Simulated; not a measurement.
**GaH₂− (singlet): correlated methods under varied settings**

Aim: run GaH₂− (singlet) at one geometry under a spread of methods and options, and see what each costs and gives.

Method: the settings change from run to run; program: unnamed code, Gaussian basis.

33 further runs of the same task are left out: 6 for a known fault of the program, 11 that didn't finish, 16 set aside as unsound or not needed.

## (1) The geometry

The geometry is a PBE0/def2-TZVP stationary point (not a proven minimum) of the parent state, kept for this charge and spin. No spin-orbit coupling is included. The filled d shell of Ga may be among the frozen orbitals whatever the setting's name suggests; the logs give the count.

3 atoms, charge -1, spin multiplicity 1.

Atoms are counted from 1 here; the program's logs count them from 0.

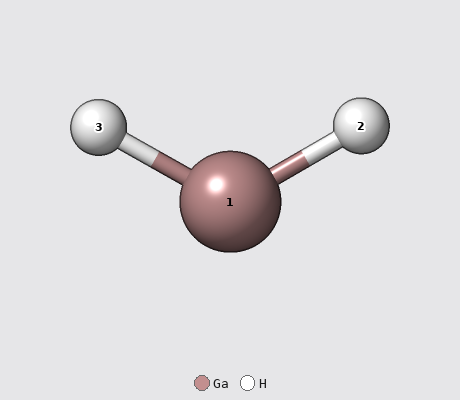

The structure; gallium pink, hydrogen white; atoms are numbered from 1 in the order of the file.

## (2) BCCD(T) on UHF/aug-cc-pVDZ

in.yaml reads:

```yaml
crystal:
  periodic: [false, false, false]
  atoms:
    - {symbol: Ga, position_ang: [0.000000, -0.022229, 0.000000]}
    - {symbol: H, position_ang: [0.000000, 0.768845, -1.383112]}
    - {symbol: H, position_ang: [0.000000, 0.768845, 1.383112]}
basis:
  gaussian: {orbitals: aug-cc-pVDZ}
total_charge: -1
magnetization: {spin_polarized: true, initial_magnetization: 0}
correlation: {method: bccd_t, electrons: outside_noble_gas}
output: {forces: true}
```

Started as:

```
dft run in.yaml --threads 1 --pin off --events-out ev --progress --plain --max-ram 2393MiB
```

Standard output:

```text
Functional definition: HF
  name "HF"
  cite "Fock, Z. Phys. 61, 126 (1930) doi:10.1007/BF01340294"
  parent pbe
  exchange = exact_x
  correlation = 0
576 factors; integrals over basis functions are off by at most 4.2e-4 eV
mean field evaluation 1: about -52362.5302 eV, gradient 7.3e0 eV
mean field evaluation 2: about -52362.5309 eV, gradient 7.3e0 eV
mean field evaluation 4: about -52363.3147 eV, gradient 8.5e-1 eV
mean field evaluation 8: about -52363.3421 eV, gradient 1.5e-2 eV
mean field evaluation 16: about -52363.5676 eV, gradient 9.2e-2 eV
mean field evaluation 32: about -52363.3421 eV, gradient 9.7e-4 eV
mean field evaluation 64: about -52361.8214 eV, gradient 6.3e0 eV
mean field evaluation 96: about -52363.4739 eV, gradient 6.4e-1 eV
mean field evaluation 128: about -52362.1927 eV, gradient 4.3e0 eV
mean field evaluation 160: about -52363.5447 eV, gradient 3.3e-1 eV
mean field evaluation 192: about -52363.1820 eV, gradient 2.4e-2 eV
mean field evaluation 224: about -52363.1569 eV, gradient 8.5e-1 eV
mean field evaluation 256: about -52362.3912 eV, gradient 1.1e-1 eV
mean field evaluation 288: about -52360.6124 eV, gradient 3.8e-2 eV
mean field evaluation 320: about -52360.7893 eV, gradient 1.1e-1 eV
mean field evaluation 352: about -52362.3869 eV, gradient 4.3e-1 eV
mean field evaluation 384: about -52360.2489 eV, gradient 4.7e0 eV
mean field evaluation 416: about -52360.8902 eV, gradient 8.7e-3 eV
mean field evaluation 448: about -52360.6104 eV, gradient 1.9e-2 eV
mean field evaluation 480: about -52360.4623 eV, gradient 3.3e0 eV
mean field evaluation 512: about -52360.7879 eV, gradient 1.7e-1 eV
mean field evaluation 544: about -52362.7910 eV, gradient 7.9e-1 eV
mean field evaluation 576: about -52361.9080 eV, gradient 1.2e-2 eV
mean field evaluation 608: about -52360.6122 eV, gradient 3.2e-3 eV
mean field evaluation 640: about -52363.1815 eV, gradient 1.4e-2 eV
mean field evaluation 672: about -52363.1820 eV, gradient 1.5e-2 eV
mean field evaluation 704: about -52362.6980 eV, gradient 1.6e-1 eV
mean field evaluation 736: about -52357.5235 eV, gradient 4.2e0 eV
mean field evaluation 768: about -52361.6766 eV, gradient 8.2e-3 eV
mean field evaluation 800: about -52360.7883 eV, gradient 1.3e-6 eV
mean field -52363.56842066 eV, -1924.3256461577 hartree, gradient 6.9e-6 eV, S^2 0.682589; 27 other end points of the search recorded, 0 dependent functions left out
determinant -52363.56842066 eV, -1924.3256461577 hartree, with singles and doubles -52366.22326912 eV, -1924.4232100391 hartree
determinant -52363.18200576 eV, -1924.3114456722 hartree, with singles and doubles -52365.76857395 eV, -1924.4065002999 hartree
determinant -52362.69905838 eV, -1924.2936976831 hartree, with singles and doubles -52364.86013903 eV, -1924.3731159322 hartree
determinant -52362.39155973 eV, -1924.2823973163 hartree, with singles and doubles -52364.68973729 eV, -1924.3668537839 hartree
determinant -52361.90802317 eV, -1924.2646276755 hartree, with singles and doubles -52364.40987549 eV, -1924.3565690525 hartree
determinant -52361.67661214 eV, -1924.2561234771 hartree, with singles and doubles -52364.17973640 eV, -1924.3481115969 hartree
determinant -52360.89026021 eV, -1924.2272255766 hartree, with singles and doubles -52363.71979975 eV, -1924.3312092369 hartree
determinant -52360.82407043 eV, -1924.2247931471 hartree, with singles and doubles -52363.19439738 eV, -1924.3119010558 hartree
determinant -52360.78828628 eV, -1924.2234781037 hartree, with singles and doubles -52363.82767760 eV, -1924.3351736746 hartree
determinant -52360.61222885 eV, -1924.2170081125 hartree, with singles and doubles -52362.88809068 eV, -1924.3006444922 hartree
determinant -52360.61041105 eV, -1924.2169413095 hartree, with singles and doubles -52360.61041105 eV, -1924.2169413095 hartree
determinant -52360.51527925 eV, -1924.2134452804 hartree, with singles and doubles -52362.93040722 eV, -1924.3021995964 hartree
determinant -52360.15093316 eV, -1924.2000558086 hartree, with singles and doubles -52362.77639590 eV, -1924.2965397848 hartree
determinant -52363.56842066 eV, -1924.3256461577 hartree, with singles and doubles -52366.26932606 eV, -1924.4249026004 hartree
determinant -52363.18200576 eV, -1924.3114456722 hartree, with singles and doubles -52365.79830207 eV, -1924.4075927882 hartree
14 core orbitals not correlated: weight in the atoms' cores, before any rotation towards them, 0.999 or more for the frozen orbitals, at most 0.001 for the correlated occupied ones
reference -52363.56842066 eV, -1924.3256461577 hartree; 3, 3 occupied and 37, 37 virtual orbitals, 576 factors
second order -1.97587820 eV of doubles, -0.00000000 eV of singles
cycle   1  -2.76406065 eV  change   -6.3e-2 eV  update   4.3e-2
cycle   2  -2.71845497 eV  change    4.6e-2 eV  update   1.7e-2
cycle   3  -2.70660056 eV  change    1.2e-2 eV  update   9.3e-3
cycle   4  -2.70511881 eV  change    1.5e-3 eV  update   6.1e-3
cycle   5  -2.70537853 eV  change   -2.6e-4 eV  update   4.4e-3
cycle   6  -2.70563004 eV  change   -2.5e-4 eV  update   3.7e-3
cycle   7  -2.70639500 eV  change   -7.6e-4 eV  update   3.4e-3
cycle   8  -2.70927275 eV  change   -2.9e-3 eV  update   3.0e-3
cycle   9  -2.71465974 eV  change   -5.4e-3 eV  update   2.5e-3
cycle  10  -2.71324074 eV  change    1.4e-3 eV  update   2.1e-3
cycle  11  -2.71639225 eV  change   -3.2e-3 eV  update   1.5e-3
cycle  12  -2.71199353 eV  change    4.4e-3 eV  update   1.3e-3
cycle  13  -2.71227176 eV  change   -2.8e-4 eV  update   6.2e-4
cycle  14  -2.71074915 eV  change    1.5e-3 eV  update   3.7e-4
cycle  15  -2.71107273 eV  change   -3.2e-4 eV  update   1.1e-4
cycle  16  -2.71118827 eV  change   -1.2e-4 eV  update   5.1e-5
cycle  17  -2.71112557 eV  change    6.3e-5 eV  update   2.8e-5
cycle  18  -2.71109020 eV  change    3.5e-5 eV  update   1.5e-5
cycle  19  -2.71112692 eV  change   -3.7e-5 eV  update   1.2e-5
cycle  20  -2.71111636 eV  change    1.1e-5 eV  update   6.9e-6
cycle  21  -2.71111725 eV  change   -8.9e-7 eV  update   3.2e-6
cycle  22  -2.71111779 eV  change   -5.4e-7 eV  update   2.1e-6
cycle  23  -2.71111910 eV  change   -1.3e-6 eV  update   1.4e-6
cycle  24  -2.71111903 eV  change    7.3e-8 eV  update   4.5e-7
cycle  25  -2.71111925 eV  change   -2.2e-7 eV  update   2.3e-7
perturbative correction -0.07410940 eV, -0.0027234704 hartree
the calculation of the forces begins
Total energy: -52366.35364931 eV, -1924.4280014228 hartree
Atom 0 at     0.000000    -0.022229     0.000000 Å, force    -0.000000    -2.254609     0.000000 eV/Å
Atom 1 at     0.000000     0.768845    -1.383112 Å, force     0.000000     1.127304    -0.506536 eV/Å
Atom 2 at     0.000000     0.768845     1.383112 Å, force     0.000000     1.127304     0.506536 eV/Å
Dipole moment:     0.000000     0.433870    -0.000000 e Å
```

It took 19 s on 1 thread of Arm Neoverse V1, shared host.

From the report: ⟨S²⟩ of the determinant 0.683 (pure singlet: 0.00); correlation -2.7852 eV; largest double amplitude 0.09. The determinant is far from a pure spin state, so its energy mixes those of several spin states (harmless only where they are near-degenerate, as at dissociation).

## (3) BCCD on RHF/cc-pVDZ

in.yaml reads:

```yaml
crystal:
  periodic: [false, false, false]
  atoms:
    - {symbol: Ga, position_ang: [0.000000, -0.022229, 0.000000]}
    - {symbol: H, position_ang: [0.000000, 0.768845, -1.383112]}
    - {symbol: H, position_ang: [0.000000, 0.768845, 1.383112]}
basis:
  gaussian: {orbitals: cc-pVDZ}
total_charge: -1
magnetization: {spin_polarized: false}
correlation: {method: bccd, electrons: outside_noble_gas}
scf: {lower_state_search: full}
```

The command is unchanged.

Standard output:

```text
Functional definition: HF
  name "HF"
  cite "Fock, Z. Phys. 61, 126 (1930) doi:10.1007/BF01340294"
  parent pbe
  exchange = exact_x
  correlation = 0
408 factors; integrals over basis functions are off by at most 8.7e-4 eV
mean field evaluation 1: about -52362.5419 eV, gradient 9.1e0 eV
mean field evaluation 2: about -52362.5450 eV, gradient 9.1e0 eV
mean field evaluation 4: about -52362.9979 eV, gradient 8.2e-1 eV
mean field evaluation 8: about -52363.0047 eV, gradient 4.2e-3 eV
mean field evaluation 16: about -52363.0047 eV, gradient 8.0e-6 eV
mean field evaluation 32: about -52360.0418 eV, gradient 1.2e-3 eV
mean field -52363.00472551 eV, -1924.3049307430 hartree, gradient 8.0e-6 eV, S^2 0.000000; 1 other end points of the search recorded, 0 dependent functions left out; unrestricted orbitals would lower it
determinant -52363.00472551 eV, -1924.3049307430 hartree, with singles and doubles -52365.76142588 eV, -1924.4062376133 hartree
determinant -52360.04182502 eV, -1924.1960461583 hartree, with singles and doubles -52362.76975367 eV, -1924.2962956872 hartree
14 core orbitals not correlated: weight in the atoms' cores, before any rotation towards them, 0.998 or more for the frozen orbitals, at most 0.001 for the correlated occupied ones
reference -52363.00472551 eV, -1924.3049307430 hartree; 3, 3 occupied and 20, 20 virtual orbitals, 408 factors
second order -2.07158898 eV of doubles, -0.00000000 eV of singles
cycle   1  -2.75574693 eV  change    9.5e-4 eV  update   2.4e-3
cycle   2  -2.75497844 eV  change    7.7e-4 eV  update   4.9e-4
cycle   3  -2.75480889 eV  change    1.7e-4 eV  update   2.3e-4
cycle   4  -2.75488059 eV  change   -7.2e-5 eV  update   1.1e-4
cycle   5  -2.75492804 eV  change   -4.7e-5 eV  update   4.0e-5
cycle   6  -2.75494157 eV  change   -1.4e-5 eV  update   1.4e-5
cycle   7  -2.75495162 eV  change   -1.0e-5 eV  update   5.1e-6
cycle   8  -2.75495344 eV  change   -1.8e-6 eV  update   1.6e-6
Total energy: -52365.75967895 eV, -1924.4061734146 hartree
```

Wall time 0.54 s (1 thread of Arm Neoverse V1, shared host).

From the report: correlation -2.7550 eV; largest double amplitude 0.14.

(Continued in part 2 of 2.)
